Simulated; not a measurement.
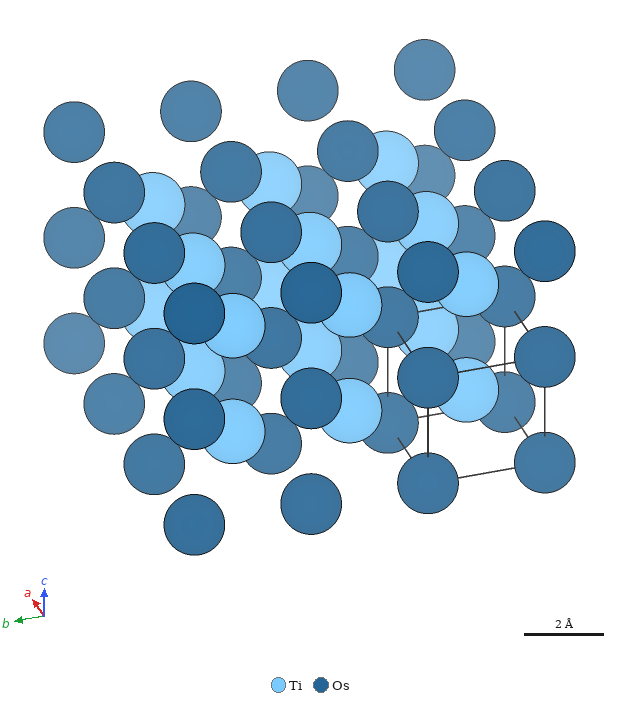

Figure 1. The structure (spheres-only view of the cell of the calculation, repeated 3 × 3 × 2, seen at an oblique angle). An atom can appear more than once, as a periodic image.

**TiOs: single-point calculation**

System: TiOs (Pm-3m, 2 atoms in the cell).
Method: DFT PBEsol, spin-orbit coupling, plane waves, PAW.

The structure derives from an entry of the Crystallography Open Database. It belongs to a series of runs on one base structure; here: volume × 1.05, atoms carried along.

Input file:
```yaml
crystal:
  lattice:
    - [3.1305003504, 0.0, 0.0]
    - [0.0, 3.1305003504, 0.0]
    - [0.0, 0.0, 3.1305003504]
  atoms:
    - { symbol: Ti, position: [0.5, 0.5, 0.5] }
    - { symbol: Os, position: [0.0, 0.0, 0.0] }
basis:
  ecutwfc: 420
  ecutrho_ratio: 4
kpoints:
  mp_grid: { grid: [6, 6, 6] }
hamiltonian:
  xc: pbesol
scf:
  occupations: { method: gaussian, width: 0.05 }
output:
  forces: true
  stress: true
  eigenvalues: true
  populations: true
  topological_invariants: true
magnetization:
  noncollinear: true
  spin_orbit: true
```

Launched with:
```bash
dft run input.yaml --threads 4 --pin off --max-ram 9216MiB --backend cpu --events-out ev --progress --plain --runs-dir out
```

Output:
```
band count auto-derived: 42 (N_el = 28.0; filled up to band 28; 36 without output.topological_invariants, output.pair_interaction, output.eigenstates.de_dk, output.active_space.bands or, under a hybrid functional, output.transmission)
Engine: dft, x86_64-unknown-linux-gnu
Pseudopotentials: kind: paw_fr
Pseudopotential: Ti, paw_fr, valence charge 12, recommended cutoff 420 eV (normal), Ti.paw#standard-fr
Pseudopotential: Os, paw_fr, valence charge 16, recommended cutoff 420 eV (normal), Os.paw#standard-fr
Functional definition: PBEsol
  exchange = pbesol_x
  correlation = pbesol_c
non-collinear run that drives no moment, with spin-orbit: no starting moment large enough to seed its density (crystal.atoms[].spin), no starting occupations that ask for one, no magnetisation constraint and no magnetic field, so the semilocal B_xc is pinned to zero
Crystal: 2 atoms, lattice volume = 30.679 Å³
Basis set: ecut = 420 eV, 619 PW (Γ), exchange–correlation on 48×48×48 points (8 copies of the dense FFT grid, shifted against one another)
Bands: 42, of which v1, the nominal top of the filled ones, is band 28 counted from 1 (27 counted from 0)
Symmetry: 48 space group operations + 48 with time reversal
Magnetic group: BNS 221.93 (UNI 1595), of the structure as read, at distance tolerance 3.1e-5 Å
k-points: 20 of 216
Projection manifold: j_resolved (fully-relativistic pseudo-atomic orbitals)
Non-local potential: Ti, projectors of the file, l = 0: 3, l = 1: 4, l = 2: 6, l = 3: 2
Non-local potential: Os, projectors of the file, l = 0: 3, l = 1: 4, l = 2: 4, l = 3: 2
PAW form: soft (Blöchl's): semilocal exchange-correlation on the pseudo side does not see the compensation charge
PAW frozen core: Ti, regenerated for the run's functional, and the local potential with it (the file was generated under x = pbe(κ = 0.804, μ = 0.2195149727645171), c = pbe(β = 0.06672455060314922))
PAW frozen core: Os, regenerated for the run's functional, and the local potential with it (the file was generated under x = pbe(κ = 0.804, μ = 0.2195149727645171), c = pbe(β = 0.06672455060314922))
PAW one-centre angular grid: Ti, 590 points (default); XC on 96 Gauss nodes
PAW one-centre angular grid: Os, 590 points (default); XC on 64 Gauss nodes
Initial density: superposition of atomic densities (chi_scale 0.1, normalization cell, long waves kept (reshape's long-wave potential 0.00 eV rms))
Initial wavefunctions: pseudopotential atomic-orbital guess
Functional: x = pbesol(κ = 0.804, μ = 0.12345679012345678), c = pbesol(β = 0.046)
SCF iter   1: F=—  HF=-13756.179301 eV  |F-HF|=—  |Δ(HF+E_count)|=         —  Δρ=1.28e-1  dr2=8.16e0  dr2_m=0.00e0 (ungated)  ethr=3.10e-3  |M|=0.00e0 ∫|m|=0.00e0 μB  |m|>n=0.0e0 m-floor=0.0e0 τ_xc=0.0e0  β_m=0.30  ⟨swp⟩=6.6  Hψ=1847  notcnv=0  defer=12
preconditioner: auto → none  [insulator: Δε(μ)=0.183 eV  Ē_g=6.631 eV  σ=0.050 eV  W_gap=0.56  n_scr=6 (ndim 8)  ℏωp=23.2 eV  f_vac=0.000  D(μ)=0.78/eV (n_scr^D=6)  ε∞_Penn≈13.3]
SCF iter   2: F=—  HF=-13756.645752 eV  |F-HF|=—  |Δ(HF+E_count)|=   4.66e-1  Δρ=1.40e-1  dr2=1.06e1  dr2_m=0.00e0 (ungated)  ethr=3.10e-3  |M|=0.00e0 ∫|m|=0.00e0 μB  |m|>n=0.0e0 m-floor=0.0e0 τ_xc=0.0e0  β_m=0.21  ⟨swp⟩=2.6  Hψ=863  notcnv=0  defer=140
SCF iter   3: F=—  HF=-13755.137023 eV  |F-HF|=—  |Δ(HF+E_count)|=    1.51e0  Δρ=4.69e-2  dr2=6.20e-1  dr2_m=0.00e0 (ungated)  ethr=3.10e-3  |M|=0.00e0 ∫|m|=0.00e0 μB  |m|>n=0.0e0 m-floor=0.0e0 τ_xc=0.0e0  β_m=0.28  ⟨swp⟩=2.4  Hψ=703  notcnv=0  defer=138
SCF iter   4: F=—  HF=-13755.190790 eV  |F-HF|=—  |Δ(HF+E_count)|=   5.38e-2  Δρ=5.77e-2  dr2=1.73e0  dr2_m=0.00e0 (ungated)  ethr=2.21e-3  |M|=0.00e0 ∫|m|=0.00e0 μB  |m|>n=0.0e0 m-floor=0.0e0 τ_xc=0.0e0  β_m=0.51  ⟨swp⟩=2.5  Hψ=663  notcnv=0  defer=138  recentre
SCF iter   5: F=—  HF=-13755.048648 eV  |F-HF|=—  |Δ(HF+E_count)|=   1.42e-1  Δρ=2.31e-2  dr2=2.42e-1  dr2_m=0.00e0 (ungated)  ethr=2.21e-3  |M|=0.00e0 ∫|m|=0.00e0 μB  |m|>n=0.0e0 m-floor=0.0e0 τ_xc=0.0e0  β_m=0.50  ⟨swp⟩=2.4  Hψ=599  notcnv=0  defer=126
SCF iter   6: F=—  HF=-13755.018406 eV  |F-HF|=—  |Δ(HF+E_count)|=   3.02e-2  Δρ=6.08e-3  dr2=1.78e-2  dr2_m=0.00e0 (ungated)  ethr=8.64e-4  |M|=0.00e0 ∫|m|=0.00e0 μB  |m|>n=0.0e0 m-floor=0.0e0 τ_xc=0.0e0  β_m=0.51  ⟨swp⟩=2.0  Hψ=555  notcnv=0  defer=126
SCF iter   7: F=—  HF=-13755.016205 eV  |F-HF|=—  |Δ(HF+E_count)|=   2.20e-3  Δρ=2.37e-3  dr2=2.76e-3  dr2_m=0.00e0 (ungated)  ethr=6.35e-5  |M|=0.00e0 ∫|m|=0.00e0 μB  |m|>n=0.0e0 m-floor=0.0e0 τ_xc=0.0e0  β_m=0.58  ⟨swp⟩=2.0  Hψ=480  notcnv=0  defer=126
SCF iter   8: F=—  HF=-13755.015820 eV  |F-HF|=—  |Δ(HF+E_count)|=   3.85e-4  Δρ=2.22e-4  dr2=1.91e-5  dr2_m=0.00e0 (ungated)  ethr=9.86e-6  |M|=0.00e0 ∫|m|=0.00e0 μB  |m|>n=0.0e0 m-floor=0.0e0 τ_xc=0.0e0  β_m=0.59  ⟨swp⟩=2.0  Hψ=401  notcnv=0  defer=126
SCF iter   9: F=—  HF=-13755.015813 eV  |F-HF|=—  |Δ(HF+E_count)|=   6.49e-6  Δρ=2.10e-5  dr2=1.68e-7  dr2_m=0.00e0 (ungated)  ethr=6.83e-8  |M|=0.00e0 ∫|m|=0.00e0 μB  |m|>n=0.0e0 m-floor=0.0e0 τ_xc=0.0e0  β_m=0.74  ⟨swp⟩=2.5  Hψ=585  notcnv=0  defer=126
SCF iter  10: F=-13755.015813 eV  HF=-13755.015813 eV  |F-HF|=5.68e-8  |Δ(HF+E_count)|=   1.19e-8  Δρ=1.10e-5  dr2=6.12e-8  dr2_m=0.00e0 (ungated)  ethr=3.57e-10  |M|=0.00e0 ∫|m|=0.00e0 μB  |m|>n=0.0e0 m-floor=0.0e0 τ_xc=0.0e0  ⟨swp⟩=8.8  Hψ=1710  notcnv=0
Converged-ψ floor refinement (derivative, response, wavefunction or occupation consumer): ⟨swp⟩=4.7  Hψ=2953  notcnv=0
SCF 1 converged in 10 iterations: F = -13755.015813 eV  dr2 = 6.12e-8
  greatest PAW one-centre occupation: 1.000 electrons in one spin orbital (limit 2), on the Os atom at site 1 (counted from 0), in its partial waves of l = 0
```

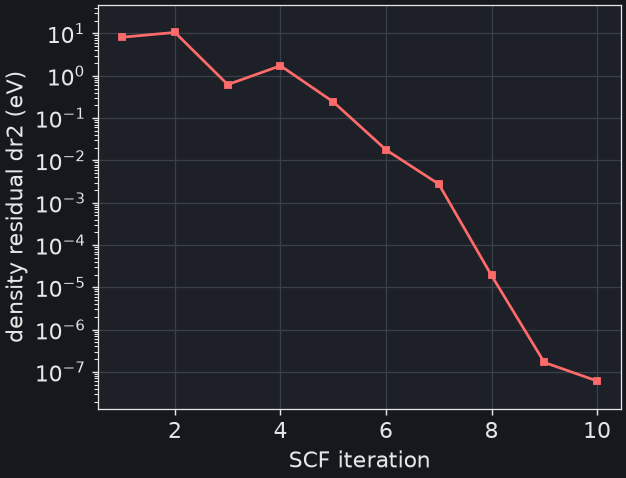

Figure 2. Convergence of the self-consistent field: density residual dr2 against the SCF iteration. The residual comes down, with one marked jump up, by a factor of about 3, at step 4.

```
NSCF: frozen V_eff on 10 k-points
SCF converged after 10 iterations
Magnetization: |M| = 0.0000 μB,  M = (+0.0000, +0.0000, +0.0000) μB
Absolute magnetization: 0.0000 μB (∫|m|)
  site 0: m = (+0.0000, +0.0000, +0.0000) μB, |m| = 0.0000 μB  (R = 1.12 Å)
  site 1: m = (+0.0000, +0.0000, +0.0000) μB, |m| = 0.0000 μB  (R = 1.12 Å)
Free energy (F): -13755.015813 eV
Harris-Foulkes:  -13755.015813 eV  (|F-HF|=5.68e-8)
Internal energy: -13755.014859 eV  (E = F + TS)
E sigma→0 (E₀):  -13755.015336 eV
Entropy (-TS):   -0.000954 eV (-0.477 meV/atom)
Fermi energy:    19.300204 eV
--- Per-component energies (eV) ---
  E_band       = -262.196489
  E_kinetic    = 832.585484
  E_local      = -1655.570648  (includes V_loc(G=0)·N_el)
  E_nonlocal   = -0.244071
  E_hartree    = 671.800660
  E_xc         = -361.848566
  E_vxc        = -405.288901  (∫ρ·V_xc dr)
  E_paw        = -9923.698309  (= ΣΔE_a)
  E_vpaw       = -377.281122  (= ΣTr[D̂ρ^β])
  E_aug_tail   = 0.000047  (compensation charges beyond the density's cutoff)
  E_ewald      = -3318.432322
  E_core_change = 0.392866  (= ΣΔE_core)
  E_smearing   = -0.000954  (= −TS)
  E_closure    = -0.000000  (closes the sum)
  Σ components = -13755.015813   (vs F -13755.015813, Δ=0.00e0)
--- Forces (eV/Å), atoms counted from 1 ---
  atom   1  Ti     0.00000000    -0.00000000    -0.00000000
  atom   2  Os    -0.00000000     0.00000000    -0.00000000
  max |Σ_I F_I| component: 7.10e-30 eV/Å
--- Stress (GPa, compression-positive) ---
      -15.366197      -0.000000       0.000000
        0.000000     -15.366197       0.000000
        0.000000       0.000000     -15.366197
  P = ⅓ Tr σ = -15.3662 GPa (-153.662 kbar)
--- Band table (eV; the first three rows and the last of 20) ---
  k-point 0: bands = ["-66.6827", "-66.6827", "-37.7041", "-37.7041", "-35.1151", "-35.1151", "-22.8556", "-22.8556", "-22.8556", "-22.8556", "-14.4123", "-14.4123", "-13.7366", "-13.7366", "-13.7366", "-13.7366", "10.7675", "10.7675", "14.0836", "14.0836", "14.0836", "14.0836", "17.6533", "17.6533", "17.6533", "17.6533", "18.1362", "18.1362", "20.8539", "20.8539", "20.8539", "20.8539", "22.4857", "22.4857", "22.4857", "22.4857", "22.7589", "22.7589", "26.5264", "26.5264", "28.0205", "28.0205"]
  k-point 1: bands = ["-66.6816", "-66.6816", "-37.7013", "-37.7013", "-35.1179", "-35.1179", "-22.8794", "-22.8794", "-22.8501", "-22.8501", "-14.4286", "-14.4286", "-13.7742", "-13.7742", "-13.7383", "-13.7383", "11.3282", "11.3282", "14.3472", "14.3472", "14.4756", "14.4756", "17.5537", "17.5537", "17.7070", "17.7070", "18.1960", "18.1960", "20.3281", "20.3281", "20.9999", "20.9999", "21.4847", "21.4847", "21.6752", "21.6752", "22.2654", "22.2654", "25.6850", "25.6850", "28.7838", "28.7838"]
  k-point 2: bands = ["-66.6794", "-66.6794", "-37.6957", "-37.6957", "-35.1236", "-35.1236", "-22.9265", "-22.9265", "-22.8392", "-22.8392", "-14.4671", "-14.4671", "-13.8423", "-13.8423", "-13.7416", "-13.7416", "12.7192", "12.7192", "15.0339", "15.0339", "15.3007", "15.3007", "17.3712", "17.3712", "17.6763", "17.6763", "18.6087", "18.6087", "19.1566", "19.1566", "20.1147", "20.1147", "20.3575", "20.3575", "21.2887", "21.2887", "21.4809", "21.4809", "23.2071", "23.2071", "31.8303", "31.8303"]
  k-point 19: bands = ["-66.6697", "-66.6697", "-37.6516", "-37.6516", "-35.1654", "-35.1654", "-22.9837", "-22.9837", "-22.9837", "-22.9837", "-14.5672", "-14.5672", "-13.9167", "-13.9167", "-13.9167", "-13.9167", "15.3867", "15.3867", "15.3867", "15.3867", "15.8006", "15.8006", "17.0530", "17.0530", "17.8361", "17.8361", "17.8361", "17.8361", "20.2917", "20.2917", "20.2917", "20.2917", "21.9525", "21.9525", "21.9525", "21.9525", "25.2665", "25.2665", "27.6312", "27.6312", "28.7271", "28.7271"]
--- Löwdin populations: 2 sites ---
  site symbol       q [e]
     0     Ti     11.7571
     1     Os     15.9172
  spilling = 0.011633 (of n_electrons = 28.000000)
--- Topological invariants of the lowest 28 bands, as many as the electrons (of this functional, at the state reached) ---
  no Z2 indices: the filled and the empty bands are not found separated everywhere
  by the parities at the time-reversal-invariant momenta: Z2 = 0;(111), if the filled and the empty bands are apart between them
  bands 28 and 29 are not found separated in these cells of the mesh, within one of each symmetry-equivalent set of those that the search began with, neighbours on one line: 1
    smallest gap kept 0.0010 eV, known to 1.2e-3 eV, at k = (0.0358, 0.5000, 0.4998) in reciprocal vectors, cells: 1
  where that gap is no wider than the gaps at the run's k-points are known to, converge the SCF further (scf.convergence.dr2_threshold)
  smallest direct gap kept (no minimum is searched for): 0.0010 eV, known to 1.2e-3 eV, at k = (0.0358, 0.5000, 0.4998) in reciprocal vectors
  plane       ν
  k1 = 0      1
  k1 = 1/2    –   in a cell that reaches it, or an image of one, bands 28 and 29 are not found separated: smallest gap kept 0.0010 eV, known to 1.2e-3 eV, at k = (0.0358, 0.5000, 0.4998) in reciprocal vectors
  k2 = 0      1
  k2 = 1/2    –   in a cell that reaches it, or an image of one, bands 28 and 29 are not found separated: smallest gap kept 0.0010 eV, known to 1.2e-3 eV, at k = (0.0358, 0.5000, 0.4998) in reciprocal vectors
  k3 = 0      1
  k3 = 1/2    –   in a cell that reaches it, or an image of one, bands 28 and 29 are not found separated: smallest gap kept 0.0010 eV, known to 1.2e-3 eV, at k = (0.0358, 0.5000, 0.4998) in reciprocal vectors
```

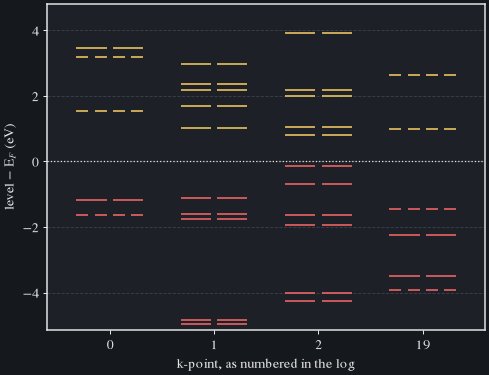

Figure 3. Kohn–Sham levels near the Fermi level (dotted) at the few k-points that the log prints; levels within 0.02 eV of each other stand side by side. The system is metallic on the full mesh.

Results in brief:

| quantity | value |
| --- | --- |
| outcome | converged |
| space group (tolerance 0.01 Å) | Pm-3m (221) |
| electrons treated | 28 |
| free energy | −13755.0158 eV |
| Fermi energy | 19.300 eV |
| gap on the k-point mesh | none (metallic) |
| net moment of the cell | 0.00 μB |
| integrated absolute moment | 0.00 μB |
| pressure | −15.37 GPa |
| largest force (length of the vector) | under 0.001 eV/Å |
| hardware | 4 threads of Intel Xeon @ 2.50GHz (Skylake/Cascade Lake), 16 GiB of memory available, shared host |
| wall time | 23 s (CPU time 70 s) |
| peak memory | 0.73 GiB |

Notes:

The cell is under a tension of 15.4 GPa at this level, so it is not at its equilibrium volume.
